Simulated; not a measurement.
```
CELL_PARAMETERS angstrom
5.55554 0.00000 0.00000
-2.77777 4.81124 0.00000
0.00000 0.00000 23.37301
ATOMIC_POSITIONS crystal
Pt 0.33333 0.16667 0.17114
Pt 0.33333 0.66667 0.17114
Pt 0.83333 0.16667 0.17114
Pt 0.83333 0.66667 0.17114
Pt 0.16667 0.33333 0.27003
Pt 0.16667 0.83333 0.27003
Pt 0.66667 0.33333 0.27003
Pt 0.66667 0.83333 0.27003
Pt 0.00000 0.00000 0.36893
Pt 0.00000 0.50000 0.36893
Pt 0.50000 0.00000 0.36893
Pt 0.50000 0.50000 0.36893
O 0.08333 0.33333 0.52295
C 0.08333 0.33333 0.57216
```

A point of a scan over the structure, not its minimum; not relaxed (largest force 1.6 eV/Å); PAW files of the earlier set (soft_1).

Level of theory: DFT PBE+D3(BJ), scalar-relativistic, plane waves, PAW.

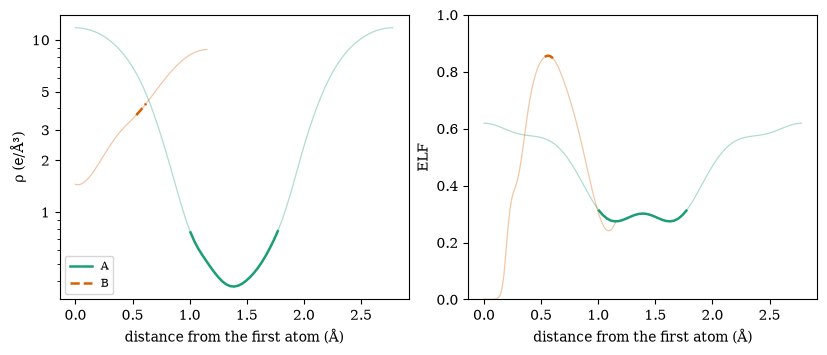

Pt12CO (slab). Valence pseudo-density and electron localisation function along straight lines between neighbouring atoms. Thin, pale parts lie inside the atomic spheres.

Core electrons are frozen (PAW), and the valence fields are smoothed inside the atomic spheres.

Q: Which curve belongs to which contact (C–O and Pt–Pt)? The first atom named is at distance zero.

A: Curve A: Pt–Pt (2.78 Å): the density is about 0.37 e/Å³ at the midpoint; the ELF is about 0.30 at the midpoint; no localised pair shows between them. Curve B: C–O (1.15 Å): ρ at the midpoint is about 3.9 e/Å³; the ELF peaks at about 0.85 between the atoms.

Cost: the PBE+D3(BJ) single point behind this (14 atoms in its input) took 81 s (wall time) on 4 threads of Arm Neoverse V1, with a peak memory of 2.5 GiB. Launch command: `dft run input.yaml --threads 4 --pin off --max-ram 12288MiB --backend cpu --events-out ev --progress --plain --runs-dir out`. The host was shared with other jobs. The program was a development build.
